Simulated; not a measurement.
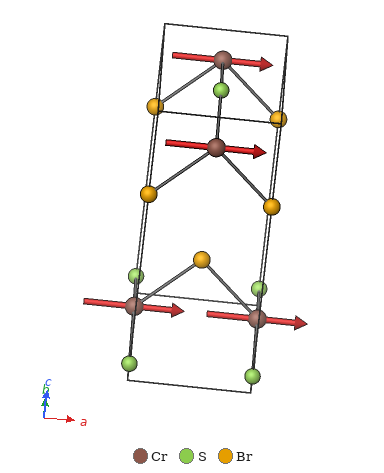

A ball-and-stick rendering, viewed from a general direction. The parallelepiped is the simulation cell. Arrows are the site magnetic moments above 0.25 μB (those induced on non-metal atoms are left out); longer means larger, in their computed directions (spin part only); red points roughly along the largest moment (counted as +), blue roughly against it and purple across it.

This is the state reached for CrSBr. Level of theory and settings: DFT PBE, spin-orbit coupling, plane waves, PAW, cutoff 420 eV, an 8×6×4 mesh of k-points, Gaussian smearing of 0.05 eV, spinor wavefunctions.

Question: What do the arrows say about the order?

Answer: Ferromagnetic (within this cell). Site moments: 2 Cr +2.7 μB. The net spin moment of the whole cell is 6.0 μB, including what lies between the atoms and on sites without an arrow.

The structure was taken from a structure listed in the Materials Project. Earlier steps of the study, as a rule a relaxation of our own, may have changed the cell and positions, so they can lie some per cent off the listed ones. The program was used for an electronic-structure calculation on it.

The PBE single point with spin-orbit coupling behind this (6 atoms in its input) needed 25 s of wall time on 4 threads of AMD EPYC 9R45 (Zen 5), with a peak memory of 1.7 GiB. The command was `dft run input.yaml --threads 4 --pin off --max-ram 7168MiB --backend cpu --events-out ev --progress --plain --runs-dir out`. The host was shared, and the program was a development build.
